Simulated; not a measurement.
# I on the O site in CaZnSi₂O₆: how the atoms around it move

I on the O site in CaZnSi₂O₆, a crystal with space group C2/c: charge state +1, in a supercell of 40 atoms. The atoms were relaxed with PBEsol.

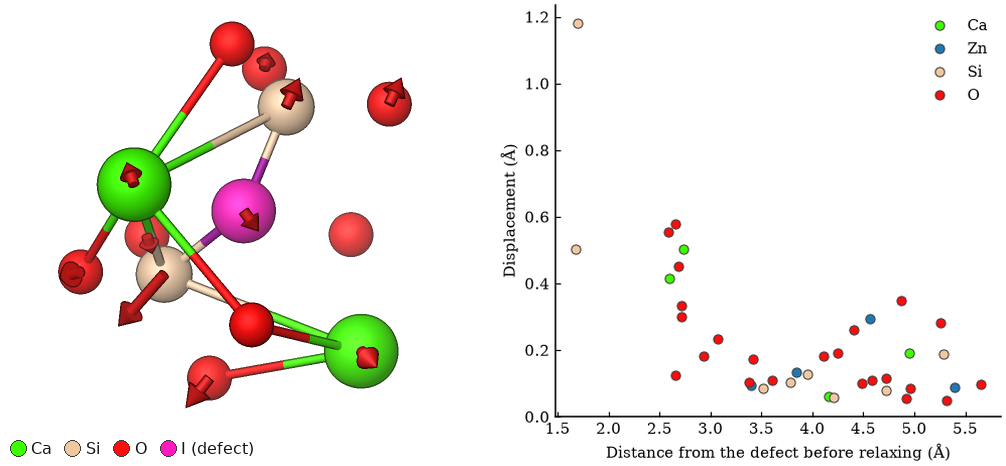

Left: the surroundings of the defect before relaxing, with arrows that show the displacements. Right: how far each other atom moves.

The nearest neighbours of the I atom are two Si. Their distance from it grows from 1.68 to 2.60 Å on average. They don't all do so alike: afterwards they lie between 2.38 and 2.83 Å away. Two Ca and two O from farther out come as near as that, 2.79–2.93 Å away. I itself leaves the site's centre by 0.38 Å. The largest displacement of another atom is 1.18 Å; beyond 3.3 Å, half the shortest distance between a defect and its periodic image, no atom moves by more than 0.35 Å.

Cost of the run (relaxation of atoms, PBEsol, Ca4Zn4Si8IO23, 40 atoms, charge +1, k-mesh 1×1×1, cutoff 420 eV): 54 s of wall time on 4 threads of Arm Neoverse V2, shared host.
